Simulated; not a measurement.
**Nb3B2 (P4/mbm) as a reference phase**

A reference phase for chemical potentials: Nb3B2 (P4/mbm).

Method: plane-wave PAW DFT, r2SCAN; relaxation of a reference phase for chemical potentials; PAW set soft_1.

### Step 1. Set-up

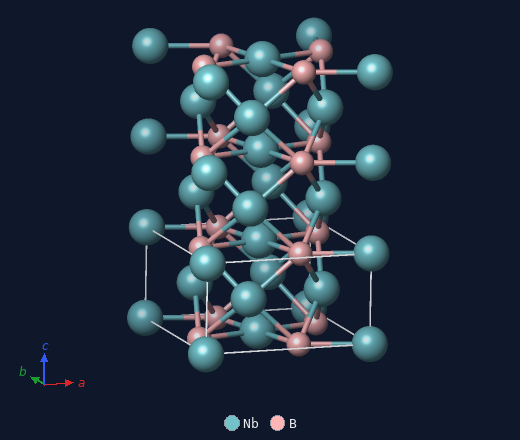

Start, viewed slightly off an axis; niobium teal, boron pink. 1×1×3 cells are drawn. Some periodic images of atoms are drawn too.

### Step 2. Reference phase

Lattice and positions are set free, within the symmetry that the program keeps.

Contents of r2scan/input.yaml:

```yaml
crystal:
  lattice:
    - [6.2327874, 0.0, 0.0]
    - [0.0, 6.2327874, 0.0]
    - [0.0, 0.0, 3.3114673]
  atoms:
    - { symbol: Nb, position: [0.0, 0.0, 0.0] }
    - { symbol: Nb, position: [0.5, 0.5, 0.0] }
    - { symbol: Nb, position: [0.82173271, 0.32173271, 0.5] }
    - { symbol: Nb, position: [0.67826729, 0.82173271, 0.5] }
    - { symbol: Nb, position: [0.32173271, 0.17826729, 0.5] }
    - { symbol: Nb, position: [0.17826729, 0.67826729, 0.5] }
    - { symbol: B, position: [0.60513122, 0.10513122, 0.0] }
    - { symbol: B, position: [0.89486878, 0.60513122, 0.0] }
    - { symbol: B, position: [0.10513122, 0.39486878, 0.0] }
    - { symbol: B, position: [0.39486878, 0.89486878, 0.0] }
basis:
  ecutwfc: 500
  xc_grid: 2
hamiltonian:
  xc: r2scan
  pseudopotentials: { kind: paw, paw: { folder: soft_1 } }
kpoints:
  mp_grid: { grid: [6, 6, 12] }
scf:
  occupations: { method: fermi_dirac, width: 0.05 }
  max_iter: 150
output:
  forces: true
  stress: true
relax:
  f_tol: 0.01
  max_steps: 60
  cell: {}
checkpoint:
  write: "../r2scan.run"
  compress: false
  write_wavefunctions: false
  write_every: 100000
```

The run is started by

```
$ dft run input.yaml --threads 4 --pin off --max-ram 6594MiB --backend cpu --events-out ev --progress --plain --runs-dir out
```

Numbers of over 12 decimals in the logs are rounded to 6 here.

Log:

```text
[... repeated set-up lines and file paths are left out, and long positions are rounded to six places ...]
Engine: dft, x86_64-unknown-linux-gnu
Pseudopotentials: kind: paw
Pseudopotential: Nb, paw, valence charge 13, recommended cutoff 500 eV (meta_gga), soft_1/Nb.paw
Pseudopotential: B, paw, valence charge 3, recommended cutoff 500 eV (meta_gga), soft_1/B.paw
Functional definition: r2SCAN
  parameter k0 = 0.174
  parameter k1 = 0.065
  parameter a1 = 4.9479
  exchange = r2scan_x(k0 = k0, k1 = k1, a1 = a1)
  correlation = r2scan_c
Crystal: 10 atoms, lattice volume = 128.643 Å³
Basis set: ecut = 500 eV, 3241 PW (Γ), exchange–correlation on 96×96×50 points (8 copies of the dense FFT grid, shifted against one another)
Bands: 55, of which v1, the nominal top of the filled ones, is band 45 counted from 1 (44 counted from 0)
Symmetry: 16 space group operations
Space group: P4/mbm (ITA 127), of the structure as read, at distance tolerance 5.0e-5 Å
k-points: 70 of 432
Non-local potential: Nb, projectors of the file, l = 0: 3, l = 1: 2, l = 2: 2, l = 3: 1
Non-local potential: B, projectors of the file, l = 0: 2, l = 1: 2, l = 2: 1
PAW form: soft (Blöchl's): semilocal exchange-correlation on the pseudo side does not see the compensation charge
PAW frozen core: Nb, regenerated for the run's functional (the file was generated under x = pbe(κ = 0.804, μ = 0.219515), c = pbe(β = 0.066725))
PAW frozen core: B, regenerated for the run's functional (the file was generated under x = pbe(κ = 0.804, μ = 0.219515), c = pbe(β = 0.066725))
PAW one-centre angular grid: Nb, 590 points (default); XC on 160 Gauss nodes
PAW one-centre angular grid: B, 302 points (default); XC on 223 of its mesh's 2233 points in the sphere
Initial density: superposition of atomic densities (chi_scale 0.1, normalization cell, long waves kept (reshape's long-wave potential 0.00 eV rms))
Initial wavefunctions: pseudopotential atomic-orbital guess
Functional: x = r2scan, c = r2scan; τ floored in thin density (d = 2e-4 eV/Å³)
SCF iter   1: F=—  HF=-28021.903625 eV  |F-HF|=—  |Δ(HF+E_count)|=         —  Δρ=1.09e-1  dr2=2.67e1  dr2_τ=1.40e0  ethr=3.10e-3  ⟨swp⟩=5.3  Hψ=13438  notcnv=0  defer=31
preconditioner: auto → Kerker (q_TF=auto, 2.571 Å⁻¹)  [metal: Δε(μ)=0.008 eV  Ē_g=6.713 eV  σ=0.050 eV  W_gap=0.04  n_scr=38 (ndim 8)  ℏωp=21.2 eV  f_vac=0.000  D(μ)=2.98/eV (n_scr^D=14)]
SCF iter   2: F=—  HF=-28016.167843 eV  |F-HF|=—  |Δ(HF+E_count)|=    5.74e0  Δρ=5.18e-2  dr2=4.98e0  dr2_τ=3.50e-1  ethr=3.10e-3  ⟨swp⟩=3.1  Hψ=8262  notcnv=0  defer=189
SCF iter   3: F=—  HF=-28015.206723 eV  |F-HF|=—  |Δ(HF+E_count)|=   9.61e-1  Δρ=1.32e-2  dr2=1.32e-1  dr2_τ=1.73e-2  ethr=3.10e-3  ⟨swp⟩=3.4  Hψ=7399  notcnv=0  defer=189
SCF iter   4: F=—  HF=-28015.264767 eV  |F-HF|=—  |Δ(HF+E_count)|=   5.80e-2  Δρ=3.27e-3  dr2=1.08e-2  dr2_τ=2.35e-3  ethr=1.47e-4  ⟨swp⟩=3.2  Hψ=7611  notcnv=0  defer=177
SCF iter   5: F=—  HF=-28015.267404 eV  |F-HF|=—  |Δ(HF+E_count)|=   2.64e-3  Δρ=6.69e-4  dr2=1.02e-3  dr2_τ=1.05e-4  ethr=1.20e-5  ⟨swp⟩=2.0  Hψ=5781  notcnv=0  defer=177
SCF iter   6: F=—  HF=-28015.267418 eV  |F-HF|=—  |Δ(HF+E_count)|=   1.41e-5  Δρ=3.33e-4  dr2=2.64e-4  dr2_τ=1.83e-5  ethr=1.13e-6  ⟨swp⟩=2.0  Hψ=6009  notcnv=0  defer=177
SCF iter   7: F=—  HF=-28015.267383 eV  |F-HF|=—  |Δ(HF+E_count)|=   3.54e-5  Δρ=7.98e-5  dr2=1.12e-5  dr2_τ=2.18e-7  ethr=2.94e-7  ⟨swp⟩=2.0  Hψ=4519  notcnv=0  defer=177
SCF iter   8: F=—  HF=-28015.267380 eV  |F-HF|=—  |Δ(HF+E_count)|=   2.99e-6  Δρ=1.71e-5  dr2=6.66e-7  dr2_τ=2.97e-8  ethr=1.25e-8  ⟨swp⟩=2.0  Hψ=4575  notcnv=0  defer=177
SCF iter   9: F=-28015.267379 eV  HF=-28015.267379 eV  |F-HF|=1.04e-9  |Δ(HF+E_count)|=   9.98e-8  Δρ=1.79e-6  dr2=4.55e-9  dr2_τ=2.68e-10  ethr=1.11e-10  ⟨swp⟩=4.5  Hψ=12009  notcnv=0
SCF 1 converged in 9 iterations: F = -28015.267379 eV  dr2 = 4.55e-9
  greatest PAW one-centre occupation: 1.001 electrons in one spin orbital (limit 2), on the Nb atom at site 1 (counted from 0), in its partial waves of l = 0
relax step   1: F+E_penalty+E_count = -28015.26737943 eV  Δ(F+E_penalty+E_count) = +0.000e0 eV  max|allowed force component| = 1.064e-2 eV/Å  Δτ_max = 0.0000 Å  P = -3.107 GPa  Ω = 128.643 Å³  (9 SCF iters, dr2 threshold 1.00e-7 eV, accepted)
[... the SCF cycles and remarks between the steps are left out from here to the last step ...]
relax step   2: F+E_penalty+E_count = -28015.24330691 eV  Δ(F+E_penalty+E_count) = +2.407e-2 eV  max|allowed force component| = 5.896e-2 eV/Å  Δτ_max = 0.0070 Å  P = +5.163 GPa  Ω = 124.403 Å³  energy of the carried Pulay correction = +1.987e-3 eV  (6 SCF iters, dr2 threshold 1.00e-6 eV, rejected (line search))
relax step   3: F+E_penalty+E_count = -28015.28449784 eV  Δ(F+E_penalty+E_count) = -1.712e-2 eV  max|allowed force component| = 9.230e-3 eV/Å  Δτ_max = 0.0026 Å  P = -0.109 GPa  Ω = 127.031 Å³  energy of the carried Pulay correction = +7.474e-4 eV  (10 SCF iters, accepted)
relax step   4: F+E_penalty+E_count = -28015.28454610 eV  Δ(F+E_penalty+E_count) = -4.826e-5 eV  max|allowed force component| = 6.444e-3 eV/Å  Δτ_max = 0.0003 Å  P = -0.013 GPa  Ω = 126.979 Å³  energy of the carried Pulay correction = +7.717e-4 eV  (4 SCF iters, dr2 threshold 8.57e-8 eV, accepted)
relax step   5: F+E_penalty+E_count = -28015.28457566 eV  Δ(F+E_penalty+E_count) = -2.956e-5 eV  max|allowed force component| = 1.052e-3 eV/Å  Δτ_max = 0.0007 Å  P = +0.001 GPa  Ω = 126.976 Å³  energy of the carried Pulay correction = +7.734e-4 eV  (5 SCF iters, dr2 threshold 1.80e-8 eV, accepted)
Initial wavefunctions: pseudopotential atomic-orbital guess (no wavefunctions were taken with the density)
iter 1 solved again at ethr=3.94e-9 eV; its pass at ethr=3.10e-3 eV (dr2=3.55e-6 eV) is discarded
SCF iter   1: F=—  HF=-28015.283789 eV  |F-HF|=—  |Δ(HF+E_count)|=         —  Δρ=3.55e-5  dr2=1.70e-7  dr2_τ=1.96e-6  ethr=3.94e-9  ⟨swp⟩=4.2  Hψ=26623  notcnv=0
SCF iter   2: F=—  HF=-28015.283789 eV  |F-HF|=—  |Δ(HF+E_count)|=   3.42e-7  Δρ=1.89e-5  dr2=4.97e-8  dr2_τ=6.40e-8  ethr=1.89e-10  ⟨swp⟩=3.0  Hψ=7436  notcnv=0
SCF iter   3: F=—  HF=-28015.283789 eV  |F-HF|=—  |Δ(HF+E_count)|=   8.20e-8  Δρ=7.56e-7  dr2=5.59e-10  dr2_τ=3.30e-10  ethr=5.52e-11  ⟨swp⟩=3.0  Hψ=7322  notcnv=0
SCF iter   4: F=—  HF=-28015.283789 eV  |F-HF|=—  |Δ(HF+E_count)|=  6.00e-10  Δρ=3.29e-7  dr2=1.12e-10  dr2_τ=2.01e-11  ethr=1.00e-12  ⟨swp⟩=4.1  Hψ=11879  notcnv=0
SCF iter   5: F=-28015.283789 eV  HF=-28015.283789 eV  |F-HF|=4.00e-11  |Δ(HF+E_count)|=  7.64e-11  Δρ=1.23e-7  dr2=3.76e-11  dr2_τ=6.43e-12  ethr=1.00e-12  ⟨swp⟩=4.0  Hψ=11729  notcnv=0
SCF 6 converged in 5 iterations: F = -28015.283789 eV  dr2 = 3.76e-11
relax step   6: F+E_penalty+E_count = -28015.28378949 eV  Δ(F+E_penalty+E_count) = +7.862e-4 eV  max|allowed force component| = 1.070e-3 eV/Å  Δτ_max = 0.0000 Å  P = -0.001 GPa  Ω = 126.976 Å³  stress off target by 2.41e-3 GPa  SCF on the basis re-selected at this cell (its energy is not comparable with the rows above)  (5 SCF iters)
basis re-selected at this cell: Δ(F+E_penalty+E_count) = +7.862e-4 eV, ΔP = -0.003 GPa vs the last step (what re-selecting the basis moved, of the pressure what is left beyond the Pulay correction that the steps carried, after the strain that the cell walked [...]
SCF converged after 5 iterations
Free energy (F): -28015.283789 eV
Harris-Foulkes:  -28015.283789 eV  (|F-HF|=4.00e-11)
Internal energy: -28015.260032 eV  (E = F + TS)
E sigma→0 (E₀):  -28015.271911 eV
Entropy (-TS):   -0.023757 eV (-2.376 meV/atom)
Fermi energy:    17.646023 eV
--- Per-component energies (eV) ---
  E_band       = -375.081106
  E_kinetic    = 2430.348565
  E_local      = -3914.639324  (includes V_loc(G=0)·N_el)
  E_nonlocal   = 591.747182
  E_hartree    = 1329.009002
  E_xc         = -1089.082684
  E_vxc        = -1504.971387  (∫ρ·V_xc dr)
  E_paw        = -18913.483853  (= ΣΔE_a)
  E_vpaw       = -727.019348  (= ΣTr[D̂ρ^β])
  E_aug_tail   = 0.000137  (compensation charges beyond the density's cutoff)
  E_vtau       = 91.435108  (kinetic-family band-sum trace: ∫τ·v_τ [+ j·A + Jᵃ·Aᵃ] dr)
  E_ewald      = -8447.930706
  E_core_change = -1.228350  (= ΣΔE_core)
  E_smearing   = -0.023757  (= −TS)
  E_closure    = 0.000000  (closes the sum)
  Σ components = -28015.283789   (vs F -28015.283789, Δ=0.00e0)
--- Forces (eV/Å), atoms counted from 1 ---
  atom   1  Nb    -0.00000000     0.00000000     0.00000000
  atom   2  Nb     0.00000000     0.00000000     0.00000000
  atom   3  Nb     0.00053731     0.00053731     0.00000000
  atom   4  Nb    -0.00053731     0.00053731     0.00000000
  atom   5  Nb     0.00053731    -0.00053731     0.00000000
  atom   6  Nb    -0.00053731    -0.00053731     0.00000000
  atom   7  B      0.00106953     0.00106953     0.00000000
  atom   8  B     -0.00106953     0.00106953     0.00000000
  atom   9  B      0.00106953    -0.00106953     0.00000000
  atom  10  B     -0.00106953    -0.00106953     0.00000000
  max |Σ_I F_I| component: 1.73e-17 eV/Å
--- Stress (GPa, compression-positive) ---
       -0.002406       0.000000       0.000000
        0.000000      -0.002406       0.000000
        0.000000       0.000000       0.000563
  P = ⅓ Tr σ = -0.0014 GPa (-0.014 kbar)
--- Relaxed structure (5 steps of the walk, 4 accepted, 1 SCFs on fresh bases) ---
  F+E_penalty+E_count = -28015.28378949 eV   max|allowed force component| = 1.070e-3 eV/Å   (the final SCF, on the basis selected at the relaxed cell)
  cell:  # Å, volume = 126.9756 Å³
    - [6.207435, 0, 0.0]
    - [0, 6.207435, 0.0]
    - [0.0, 0.0, 3.295307]
  atoms:
    - { symbol: Nb, position: [0, 0, 0.0] }
    - { symbol: Nb, position: [0.500000, 0.500000, 0.0] }
    - { symbol: Nb, position: [0.821578, 0.321578, 0.500000] }
    - { symbol: Nb, position: [0.678422, 0.821578, 0.500000] }
    - { symbol: Nb, position: [0.321578, 0.178422, 0.500000] }
    - { symbol: Nb, position: [0.178422, 0.678422, 0.500000] }
    - { symbol: B, position: [0.605309, 0.105309, 0.0] }
    - { symbol: B, position: [0.894691, 0.605309, 0.0] }
    - { symbol: B, position: [0.105309, 0.394691, 0.0] }
    - { symbol: B, position: [0.394691, 0.894691, 0.0] }
```

Elapsed: 78 s, on 4 threads of Intel Xeon Platinum 8488C (Sapphire Rapids), shared host; peak memory 1 GiB.

The steps of the relaxation:

| step | energy less that of the first step (eV) | largest force component (eV/Å) | pressure (GPa) | volume (Å³) |
| --- | --- | --- | --- | --- |
| 1 | 0.0000 | 0.0106 | -3.11 | 128.64 |
| 2 | 0.0241 | 0.0590 | 5.16 | 124.40 |
| 3 | -0.0171 | 0.0092 | -0.11 | 127.03 |
| 4 | -0.0172 | 0.0064 | -0.01 | 126.98 |
| 5 | -0.0172 | 0.0011 | 0.00 | 126.98 |
| 6* | -0.0164 | 0.0011 | 0.00 | 126.98 |

Relaxation steps marked * repeat the geometry before them on a plane-wave basis chosen anew for their cell, so energy and pressure can jump there. Relaxation step 2 was tried and not accepted.

The run keeps the 16 symmetry operations that it works with, so distortions that break them were not tested.

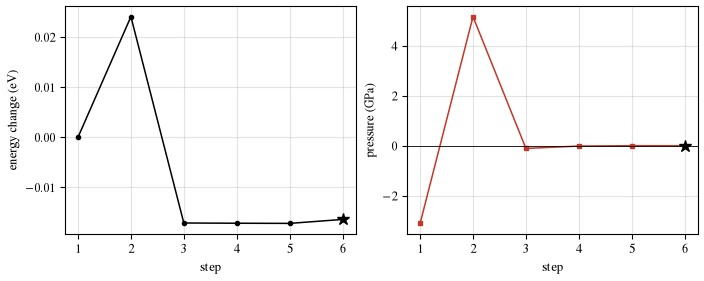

Energy and pressure along the relaxation. Stars mark steps on a basis chosen anew.

| conventional cell, symmetrised | before | after | change |
| --- | --- | --- | --- |
| a (Å) | 6.233 | 6.207 | -0.4 % |
| b (Å) | 6.233 | 6.207 | -0.4 % |
| c (Å) | 3.311 | 3.295 | -0.5 % |
| volume (Å³/atom) | 12.86 | 12.70 | -1.3 % |

The relaxed structure:

```xyz
10
Lattice="6.2074 0.0000 0.0000 0.0000 6.2074 0.0000 0.0000 0.0000 3.2953" Properties=species:S:1:pos:R:3 pbc="T T T"
Nb    0.0000    0.0000    0.0000
Nb    3.1037    3.1037    0.0000
Nb    5.0999    1.9962    1.6477
Nb    4.2113    5.0999    1.6477
Nb    1.9962    1.1075    1.6477
Nb    1.1075    4.2113    1.6477
B     3.7574    0.6537    0.0000
B     5.5537    3.7574    0.0000
B     0.6537    2.4500    0.0000
B     2.4500    5.5537    0.0000
```

Numbers from this step:

```yaml
energy_per_atom_on_the_program_s_zero: -2801.5272 eV
```

The relaxation ends with a largest force component of 0.0011 eV/Å and a pressure of 0.00 GPa.

### Step 3. Outcome

| Item | Value |
| --- | --- |
| formation energy from Nb (bcc) and B (alpha-rhombohedral (B12)) | -0.711 eV/atom |
| volume per atom, start and end | 12.86 and 12.70 Å³ |
| cell vectors at the end, lengths | 6.207, 6.207, 3.295 Å |

**Reading.** The cell shrank by 1.3 % in volume. The energy per atom is on the program's own zero and has a meaning only in differences between runs alike.

[Logs are printed without paths, hosts, clocks, repeated set-up lines and the standing remarks that a program may print on its own settings, such as how far it seeks lower states.]

[Elemental Th, Pa, Ac and Ra were run at their measured lattice, without relaxation.]

[Hosts, paths, dates, database ids (printed as entryN), source tags and the programs' standing remarks are cut or masked in the printed files.]
